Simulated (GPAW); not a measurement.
# Core-hole calculation of the O K edge in SrHfO3 (Pm-3m)

Aim: the near-edge shape at the O K edge of SrHfO3 (Pm-3m), and what the core hole does to it.

Calculated with GPAW 26.7.0; X-ray absorption from dipole matrix elements to empty bands, plane-wave PAW LDA, without spin-orbit coupling.

## (1) Starting point

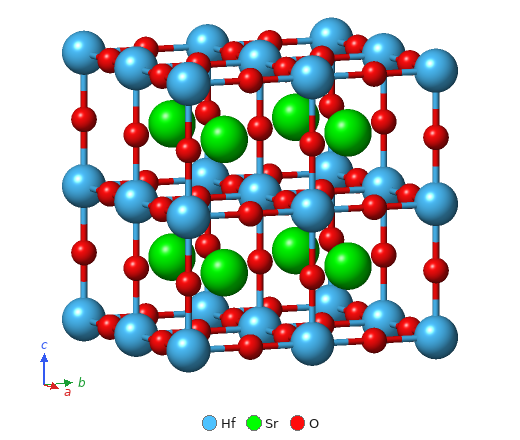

The starting structure, seen slightly off an axis (hafnium blue, strontium green, oxygen red). 2×2×2 cells are drawn. Some periodic images of atoms are drawn too.

Coordinates:

```cif
data_structure
_symmetry_space_group_name_H-M 'Pm-3m'
_symmetry_Int_Tables_number 221
_cell_length_a 4.1138
_cell_length_b 4.1138
_cell_length_c 4.1138
_cell_angle_alpha 90.000
_cell_angle_beta 90.000
_cell_angle_gamma 90.000
_cell_volume 69.62
loop_
_atom_site_label
_atom_site_type_symbol
_atom_site_symmetry_multiplicity
_atom_site_Wyckoff_symbol
_atom_site_fract_x
_atom_site_fract_y
_atom_site_fract_z
_atom_site_occupancy
Hf1 Hf 1 a 0.00000 0.00000 0.00000 1
Sr1 Sr 1 b 0.50000 0.50000 0.50000 1
O1 O 3 d 0.00000 0.00000 0.50000 1
```

## (2) The field without a hole

The ground state comes first: it tells whether the system has a gap, which decides how the excited electron is treated.

Contents of scf.py:

```python
import numpy as np
from ase import Atoms
from ase.parallel import parprint, paropen
from gpaw import GPAW, PW, FermiDirac, Mixer, MixerDif, setup_paths
from gpaw.test import gen
setup_paths.insert(0, '.')
gen('O', name='nch1s', xcname='LDA', corehole=(1, 0, 0), write_xml=True)
from gpaw.mpi import world
world.barrier()

atoms = Atoms('HfSrO3',
    cell=[[4.1138, 0, 0],
     [0, 4.1138, 0],
     [0, 0, 4.1138]],
    scaled_positions=[[0, 0, 0],
     [0.5, 0.5, 0.5],
     [0, 0, 0.5],
     [0, 0.5, 0],
     [0.5, 0, 0]],
    pbc=True)
atoms.calc = calc = GPAW(legacy_gpaw=True, mode=PW(500), xc='LDA', setups={2: 'nch1s'},
    kpts={'size': (6, 6, 6), 'gamma': True}, occupations=FermiDirac(0.05),
    charge=0, mixer=Mixer(0.1, 5, 50), maxiter=150,
    convergence={'density': 0.0001}, txt='scf.txt')
energy = atoms.get_potential_energy() + calc.get_reference_energy()
ef = calc.get_fermi_level()
out = dict(energy=energy, fermi=ef, forces=atoms.get_forces().tolist())
parprint(f'all-electron energy {energy:.4f} eV, Fermi level {ef:.4f} eV')
ev = np.array([[calc.get_eigenvalues(k, s) for k in range(len(calc.get_ibz_k_points()))] for s in range(calc.get_number_of_spins())])
out['homo'], out['lumo'], out['counts'] = ev[ev < ef].max(), ev[ev > ef].min(), sorted(set((ev < ef).sum((0, 2)).tolist()))
out['filled'] = (ev[:, 0] < ef).sum(1).tolist()
import json
with paropen('out.json', 'w') as f:
    json.dump(out, f)
```

Command:

```sh
$ OMP_NUM_THREADS=1 mpirun -n 4 gpaw python scf.py
```

Numbers of over 12 decimals in the logs are rounded to 6 here.

What it wrote:

```text
Input parameters:
  convergence: {density: 0.0001}
  kpts: {gamma: True,
         size: (6, 6, 6)}
  maxiter: 150
  mixer: {backend: pulay,
          beta: 0.1,
          method: separate,
          nmaxold: 5,
          weight: 50}
  mode: {ecut: 500.0,
         name: pw}
  occupations: {fixmagmom: False,
                name: fermi-dirac,
                width: 0.05}
  setups: {2: nch1s}

Initialize ...

[... PAW data sets ...]

Reference energy: -502121.787757  # eV

Spin-paired calculation

[... convergence settings ...]
Symmetries present (total): 16
  [... symmetry matrices ...]

216 k-points: 6 x 6 x 6 Monkhorst-Pack grid + [1/12,1/12,1/12]
40 k-points in the irreducible part of the Brillouin zone
       k-points in crystal coordinates                weights
   0:     0.00000000    0.00000000    0.00000000          1/216
   1:     0.00000000    0.00000000    0.16666667          2/216
   2:     0.00000000    0.00000000    0.33333333          2/216
   3:     0.00000000    0.00000000    0.50000000          1/216
   4:     0.16666667    0.00000000    0.00000000          4/216
   5:     0.16666667    0.00000000    0.16666667          8/216
   6:     0.16666667    0.00000000    0.33333333          8/216
   7:     0.16666667    0.00000000    0.50000000          4/216
   8:     0.16666667    0.16666667    0.00000000          4/216
   9:     0.16666667    0.16666667    0.16666667          8/216
          ...
  39:     0.50000000    0.50000000    0.50000000          1/216

Wave functions: Plane wave expansion
  Cutoff energy: 500.000 eV
  Number of coefficients (min, max): 1736, 1800
  Pulay-stress correction: 0.000000 eV/Ang^3 (de/decut=0.000000)
  Using FFTW library
  Wavefunction extrapolation:
    Improved wavefunction reuse through dual PAW basis

Occupation numbers: Fermi-Dirac:
  width: 0.0500  # eV

Eigensolver
   Davidson(niter=2)

Densities:
  Coarse grid: 24*24*24 grid
  Fine grid: 48*48*48 grid
  Total Charge: 0.000000

Density mixing:
  Method: separate
  Backend: pulay
  Linear mixing parameter: 0.1
  old densities: 5
  Width of damping distribution: 1.1
  Damping of long wavelength oscillations: 50

[... Hamiltonian set-up ...]
Number of atoms: 5
Number of atomic orbitals: 30
Number of bands in calculation: 28
Number of valence electrons: 40
Bands to converge: occupied

... initialized

Initializing position-dependent things.

Density initialized from atomic densities
Creating initial wave functions:
  28 bands from LCAO basis set

Positions:
   0 Hf     0.000000    0.000000    0.000000    ( 0.0000,  0.0000,  0.0000)
   1 Sr     2.056900    2.056900    2.056900    ( 0.0000,  0.0000,  0.0000)
   2 O      0.000000    0.000000    2.056900    ( 0.0000,  0.0000,  0.0000)
   3 O      0.000000    2.056900    0.000000    ( 0.0000,  0.0000,  0.0000)
   4 O      2.056900    0.000000    0.000000    ( 0.0000,  0.0000,  0.0000)

Unit cell:
           periodic     x           y           z      points  spacing
  1. axis:    yes    4.113800    0.000000    0.000000    24     0.1714
  2. axis:    yes    0.000000    4.113800    0.000000    24     0.1714
  3. axis:    yes    0.000000    0.000000    4.113800    24     0.1714

  Lengths:   4.113800   4.113800   4.113800
  Angles:   90.000000  90.000000  90.000000

Effective grid spacing dv^(1/3) = 0.1714

iter:   1   -48.439354
iter:   2   -46.132470   -0.86  -0.94
iter:   3   -44.148193   -0.62  -1.06
iter:   4   -44.085687   -1.73  -1.38
iter:   5   -44.059487   -2.13  -1.60
iter:   6   -44.078489   -2.12  -2.46
iter:   7   -44.056275   -2.45  -2.17
iter:   8   -44.054236   -3.92  -2.70
iter:   9   -44.054369c  -3.92  -3.29
iter:  10   -44.054084c  -4.45  -3.09
iter:  11   -44.054089c  -5.13  -3.77
iter:  12   -44.054087c  -6.23  -3.98
iter:  13   -44.054087c  -6.30  -4.10c
iter:  14   -44.054085c  -6.38  -4.28c
iter:  15   -44.054084c  -7.49c -4.46c

Converged after 15 iterations.

Dipole moment: (-0.000000, -0.000000, -0.000000) |e|*Ang

Energy contributions relative to reference atoms: (reference = -502121.787757)

Kinetic:        +33.229842
Potential:      -35.201599
External:        +0.000000
XC:             -41.777602
Entropy (-ST):   -0.000000
Local:           -0.304726
SIC:             +0.000000
--------------------------
Free energy:    -44.054084
Extrapolated:   -44.054084

Showing only first 2 kpts
 Kpt  Band  Eigenvalues  Occupancy
  0    18      5.40434    2.00000
  0    19      5.40434    2.00000
  0    20      9.29811    0.00000
  0    21      9.29811    0.00000

  1    18      5.33597    2.00000
  1    19      5.33597    2.00000
  1    20      9.41245    0.00000
  1    21      9.95539    0.00000

Fermi level: 6.89992

Gap: 3.586 eV
Transition (v -> c):
  (s=0, k=39, n=19, [0.50, 0.50, 0.50]) -> (s=0, k=0, n=20, [0.00, 0.00, 0.00])
Direct/indirect transitions are different
Direct gap: 3.894 eV
Transition at: (s=0, k=0, n=19, [0.00, 0.00, 0.00])

Forces in eV/Ang:
  0 Hf    0.00000    0.00000    0.00000
  1 Sr    0.00000    0.00000    0.00000
  2 O     0.00000    0.00000    0.00000
  3 O     0.00000    0.00000    0.00000
  4 O     0.00000    0.00000    0.00000
Scalar-relativistic atomic LDA calculation for O (Oxygen, Z=8)
Core hole in 1s state (1s occupation: 2.0)
300 radial gridpoints.
|------------------------------------------------|
|------------------------------------------------|
[... the atom generator's iteration count ...]

Energy contributions:
-------------------------
Kinetic:      +74.266897
XC:            -7.772280
Potential:   -141.018865
-------------------------
Total:        -74.524248

state      eigenvalue         ekin         rmax
-----------------------------------------------
1s^2.0 :   -18.772897    28.821965        0.130
2s^2.0 :    -0.872866     3.204810        0.874
2p^4.0 :    -0.337925     2.553337        0.813
-----------------------------------------------
(units: Bohr and Hartree)

Generating PAW setup
Kinetic energy of the core from tauc = 57.689706
Cutoffs:
rc(s)=1.300
rc(p)=1.130
rc(d)=1.170
rc(vbar)=1.300
rc(comp)=1.260
rc(nct)=1.300

Kinetic energy of the core states: 57.643930
Charge: 0.0
Core electrons: 2.0
Valence electrons: 6.0
Pseudo-core charge: 0.000776
Shape function alpha=6.299
Pseudo-electron charge 5.666261
state    eigenvalue         norm
--------------------------------
2s(2) :    -0.872866     1.079797
*s    :     0.127134
2p(4) :    -0.337925     0.876472
*p    :     0.662075
*d    :     0.000000
--------------------------------

Diagonalizing with gridspacing h=0.050

state   all-electron     PAW
-------------------------------
2s:      -0.872866    -0.873954
2p:      -0.337925    -0.341740
*d:                    0.050276
*f:                    0.077289
-------------------------------
all-electron energy -502165.8418 eV, Fermi level 6.8999 eV
```

Wall time 15 s (4 MPI ranks of Arm Neoverse V1, shared host); peak memory 0.2 GiB; 59 s of CPU time.

The mesh shows a gap of 3.59 eV, so the hole is first treated in a charged cell, without the excited electron.

## (3) Spectrum without a core hole, O atom 3

This cheap baseline ignores the attraction of the hole: it shows the absorber's empty states as they are in the ground state. The data set with a hole of occupation 0 only carries the core orbital.

The absorber has 2 Hf at 2.06 Å (linear, site symmetry 4/mmm).

Contents of xas.py:

```python
import numpy as np
from ase import Atoms
from ase.parallel import parprint, paropen
from gpaw import GPAW, PW, FermiDirac, Mixer, MixerDif, setup_paths
from gpaw.test import gen
setup_paths.insert(0, '.')
gen('O', name='nch1s', xcname='LDA', corehole=(1, 0, 0), write_xml=True)
from gpaw.mpi import world
world.barrier()

atoms = Atoms('HfSrO3',
    cell=[[4.1138, 0, 0],
     [0, 4.1138, 0],
     [0, 0, 4.1138]],
    scaled_positions=[[0, 0, 0],
     [0.5, 0.5, 0.5],
     [0, 0, 0.5],
     [0, 0.5, 0],
     [0.5, 0, 0]],
    pbc=True)
atoms.calc = calc = GPAW(legacy_gpaw=True, mode=PW(500), xc='LDA', setups={2: 'nch1s'},
    kpts={'size': (6, 6, 6), 'gamma': True}, occupations=FermiDirac(0.02),
    charge=0, mixer=Mixer(0.1, 5, 50), maxiter=150,
    convergence={'density': 0.0001}, txt='scf.txt')
energy = atoms.get_potential_energy() + calc.get_reference_energy()
ef = calc.get_fermi_level()
out = dict(energy=energy, fermi=ef, forces=atoms.get_forces().tolist())
parprint(f'all-electron energy {energy:.4f} eV, Fermi level {ef:.4f} eV')
ev = np.array([[calc.get_eigenvalues(k, s) for k in range(len(calc.get_ibz_k_points()))] for s in range(calc.get_number_of_spins())])
out['homo'], out['lumo'], out['counts'] = ev[ev < ef].max(), ev[ev > ef].min(), sorted(set((ev < ef).sum((0, 2)).tolist()))
out['filled'] = (ev[:, 0] < ef).sum(1).tolist()

from ase.units import Ha
from gpaw.xas import dipole_matrix_elements
nb = int(calc.get_number_of_electrons() / 2) + 50
top, nb = nb, nb + 8 + nb // 12
nscf = calc.fixed_density(kpts={'size': (6, 6, 6), 'gamma': True}, nbands=nb,
    convergence={'bands': top, 'eigenstates': 1e-5}, maxiter=60, txt='nscf.txt')
cell = atoms.cell.array
ops = [cell.T @ U.T @ np.linalg.inv(cell.T) for U in nscf.wfs.kd.symmetry.op_scc]
filled = [20]  # bands filled in the ground state, by spin
E = np.arange(-25, 34, 0.1)
fwhm = np.interp(E, [4, 25], [0.9, 3.5])
Y, X, zero, highest = 0, 0, 1e9, 1e9
for spin in range(nscf.get_number_of_spins()):
    wfs = nscf.wfs
    A = dipole_matrix_elements(wfs.setups[2])
    eps = np.zeros((wfs.kd.nibzkpts, nb))
    d = np.zeros((3, A.shape[1], wfs.kd.nibzkpts, nb), complex)
    for kpt in wfs.kpt_u:
        if kpt.s == spin and 2 in kpt.P_ani:
            eps[kpt.k] = kpt.eps_n * Ha
            d[:, :, kpt.k] = (kpt.weight * wfs.nspins / 2) ** 0.5 * np.inner(A, kpt.P_ani[2])
    world.sum(eps)
    world.sum(d)
    T = np.einsum('amkn,bmkn->abkn', d, d.conj()).real
    T = sum(np.einsum('ai,ijkn,bj->abkn', R, T, R) for R in ops) / len(ops)
    empty = np.ones_like(eps, bool) & (np.arange(nb) >= filled[spin])
    zero, highest = min(zero, eps[empty].min()), min(highest, eps[:, top - 1].min())
    lines = [(eps, T, empty)] if spin == 0 else lines + [(eps, T, empty)]
for eps, T, empty in lines:
    f = np.einsum('aakn->akn', T).reshape(3, -1)
    x = eps.ravel() - zero
    w = np.interp(x, E, fwhm) / 2.35482
    g = np.exp(-0.5 * ((E[:, None] - x) / w) ** 2) / (w * (2 * np.pi) ** 0.5)
    Y = Y + (f * empty.ravel()) @ g.T
    X = X + (f * ~empty.ravel()) @ g.T
out.update(E=E.round(2).tolist(), xas=Y.tolist(), xes=X.tolist(), zero=zero, valid=highest - zero, nk=len(eps), nb=nb)
for i in range(0, len(E), 10):
    parprint(f'{E[i]:7.2f}', *(f'{v:10.3e}' for v in Y[:, i]))
import json
with paropen('out.json', 'w') as f:
    json.dump(out, f)
```

Command:

```sh
$ OMP_NUM_THREADS=1 mpirun -n 4 gpaw python xas.py
```

What it wrote:

```text
Input parameters:
  convergence: {density: 0.0001}
  kpts: {gamma: True,
         size: (6, 6, 6)}
  maxiter: 150
  mixer: {backend: pulay,
          beta: 0.1,
          method: separate,
          nmaxold: 5,
          weight: 50}
  mode: {ecut: 500.0,
         name: pw}
  occupations: {fixmagmom: False,
                name: fermi-dirac,
                width: 0.02}
  setups: {2: nch1s}

Initialize ...

[...]
*p    :     0.662075
*d    :     0.000000
--------------------------------

Diagonalizing with gridspacing h=0.050

state   all-electron     PAW
-------------------------------
2s:      -0.872866    -0.873954
2p:      -0.337925    -0.341740
*d:                    0.050276
*f:                    0.077289
-------------------------------
all-electron energy -502165.8418 eV, Fermi level 6.3999 eV
[...]
32.00  6.317e-05  6.317e-05  1.052e-04
  33.00  5.597e-05  5.597e-05  1.038e-04
[key lines of the parts left out:]
Converged after 15 iterations.
Dipole moment: (-0.000000, -0.000000, -0.000000) |e|*Ang
Free energy:    -44.054084
Fermi level: 6.39992
```

The job ended after 37 s (4 MPI ranks; peak memory 0.28 GiB; 2.5 min of CPU time).

The O K spectrum, O atom 3, no core hole (energy from the lowest empty level; intensity scaled to a mean of 1 over the first 20 eV):

```tsv
E (eV)	intensity
-2.0	0.00
-0.5	0.00
1.0	0.28
2.5	1.82
4.0	2.17
5.5	0.92
7.0	0.76
8.5	1.11
10.0	1.82
11.5	1.18
13.0	0.57
14.5	0.53
16.0	0.84
17.5	0.79
19.0	0.59
20.5	0.43
22.0	0.33
23.5	0.36
25.0	0.48
26.5	0.62
28.0	0.77
29.5	0.87
31.0	0.87
```

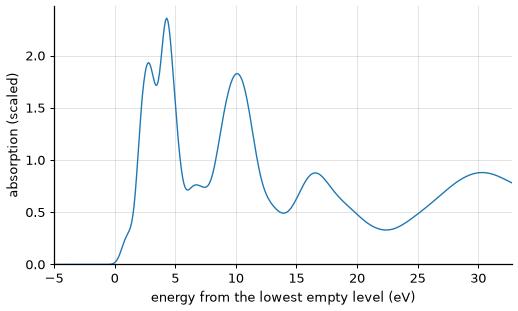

The O K edge, O atom 3, no core hole: main maxima at 2.8, 4.3 and 10.1 eV.

Main maxima below 24 eV (height): 2.8 eV (1.93), 4.3 eV (2.36), 10.1 eV (1.83) and 16.6 eV (0.88). A K edge sees empty p states; the first features are O p mixed into the empty d states of the Hf neighbours, and the broad ones above probably into the cations' higher empty bands.

The same matrix elements for filled bands give the O K emission of O atom 3 (ground-state approximation; energy from the lowest empty level, largest value 1):

```tsv
E (eV)	emission
-24.0	0.00
-22.5	0.00
-21.0	0.00
-19.5	0.00
-18.0	0.00
-16.5	0.00
-15.0	0.00
-13.5	0.00
-12.0	0.00
-10.5	0.00
-9.0	0.00
-7.5	0.43
-6.0	0.69
-4.5	0.99
-3.0	0.03
-1.5	0.00
0.0	0.00
1.5	0.00
3.0	0.00
```

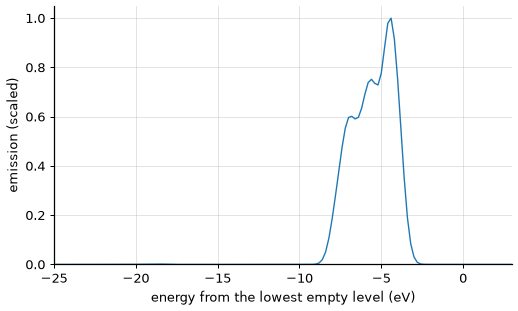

X-ray emission from the filled bands.

Emission maxima: -4.4 eV (1.00).

## (4) Supercell without a hole, the energy reference

The photon energy needs a difference of total energies, so the cell and mesh of the coming hole run are first run without a hole.

Edit scf.py of step 2 so:

```diff
@@ -10,7 +10,11 @@
 
-atoms = Atoms('HfSrO3',
-    cell=[[4.1138, 0, 0],
-     [0, 4.1138, 0],
-     [0, 0, 4.1138]],
+atoms = Atoms('Hf4Sr4O12',
+    cell=[[4.1138, 4.1138, 4.1138],
+     [-4.1138, 4.1138, -4.1138],
+     [-4.1138, -4.1138, 4.1138]],
     scaled_positions=[[0, 0, 0],
+     [0, 0.5, 0.5],
+     [0.5, 0, 0.5],
+     [0.5, 0.5, 0],
+     [0.5, 0, 0],
      [0.5, 0.5, 0.5],
@@ -18,6 +22,17 @@
      [0, 0.5, 0],
-     [0.5, 0, 0]],
+     [0.25, 0, 0.25],
+     [0.25, 0.5, 0.75],
+     [0.75, 0, 0.75],
+     [0.75, 0.5, 0.25],
+     [0.25, 0.25, 0],
+     [0.25, 0.75, 0.5],
+     [0.75, 0.25, 0.5],
+     [0.75, 0.75, 0],
+     [0, 0.75, 0.75],
+     [0, 0.25, 0.25],
+     [0.5, 0.75, 0.25],
+     [0.5, 0.25, 0.75]],
     pbc=True)
-atoms.calc = calc = GPAW(legacy_gpaw=True, mode=PW(500), xc='LDA', setups={2: 'nch1s'},
-    kpts={'size': (6, 6, 6), 'gamma': True}, occupations=FermiDirac(0.05),
+atoms.calc = calc = GPAW(legacy_gpaw=True, mode=PW(500), xc='LDA', setups={8: 'nch1s'},
+    kpts={'size': (3, 3, 3), 'gamma': True}, occupations=FermiDirac(0.02),
     charge=0, mixer=Mixer(0.1, 5, 50), maxiter=150,
```

Command:

```sh
$ OMP_NUM_THREADS=1 mpirun -n 4 gpaw python scf.py
```

What it wrote:

```text
Input parameters:
  convergence: {density: 0.0001}
  kpts: {gamma: True,
         size: (3, 3, 3)}
  maxiter: 150
  mixer: {backend: pulay,
          beta: 0.1,
          method: separate,
          nmaxold: 5,
          weight: 50}
  mode: {ecut: 500.0,
         name: pw}
  occupations: {fixmagmom: False,
                name: fermi-dirac,
                width: 0.02}
  setups: {8: nch1s}

Initialize ...

[...]
2s(2) :    -0.872866     1.079797
*s    :     0.127134
2p(4) :    -0.337925     0.876472
*p    :     0.662075
*d    :     0.000000
--------------------------------

Diagonalizing with gridspacing h=0.050

state   all-electron     PAW
-------------------------------
2s:      -0.872866    -0.873954
2p:      -0.337925    -0.341740
*d:                    0.050276
*f:                    0.077289
-------------------------------
all-electron energy -2008663.3294 eV, Fermi level 6.3899 eV
[key lines of the parts left out:]
Converged after 16 iterations.
Dipole moment: (0.000000, 0.000000, 0.000000) |e|*Ang
Free energy:   -176.178400
Fermi level: 6.38991
```

Run time: 53 s. Hardware: 4 MPI ranks; peak memory 0.31 GiB; 3.5 min of CPU time.

Reference energy: -2008663.329 eV with the cores included.

(Continued in part 2 of 3.)

[Banner, clock and machine lines of the logs are left out without a mark of their own.]

[Logs are printed without paths, hosts, clocks, repeated set-up lines and the standing remarks that a program may print on its own settings, such as how far it seeks lower states.]

[Hosts, paths, dates, database ids (printed as entryN), source tags and the programs' standing remarks are cut or masked in the printed files.]

[Lists of maxima count a maximum above −3 eV only where it reaches 4 % of the highest in the window and stands out from its surroundings by 2 % of it (1.5 % where it reaches 55 %); shoulders and weaker maxima are passed over, and of the rest the first, up to two pre-edge ones and the few strongest are named.]
